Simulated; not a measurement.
# Neighbours in SiO₂, shell by shell

SiO₂, tetragonal, space group I4/mmm (No. 139); a = 8.974 Å and c = 5.251 Å. This is the relaxed structure, by PBEsol.

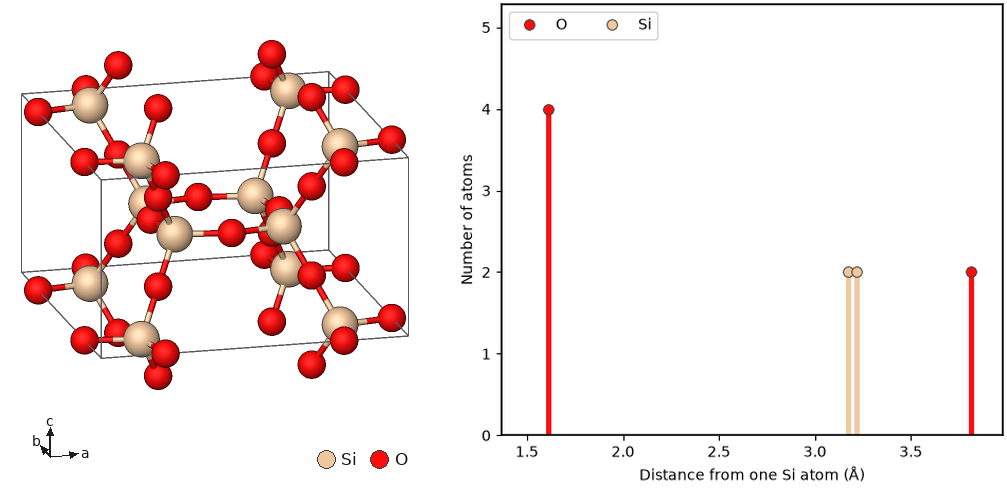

Counting outward from one Si, the atoms come in shells: 4 O at 1.61 Å, 2 Si at 3.17 Å, 2 Si at 3.22 Å and 2 O at 3.81 Å. These are the distances at which a pair distribution function of the crystal peaks. The nearest other Si atoms lie 3.17 Å away, 1.97 times as far as the first shell.

| distance (Å) | element | atoms |
| --- | --- | --- |
| 1.611 | O | 4 |
| 3.175 | Si | 2 |
| 3.215 | Si | 2 |
| 3.813 | O | 2 |

This is not the usual form of SiO₂, which has the space group P3₁21.

Measured cost: 18 s on 4 threads of Arm Neoverse V1, shared host (cell relaxation, PBEsol, SiO2, 12 atoms, k-mesh 4×4×4, cutoff 600 eV).
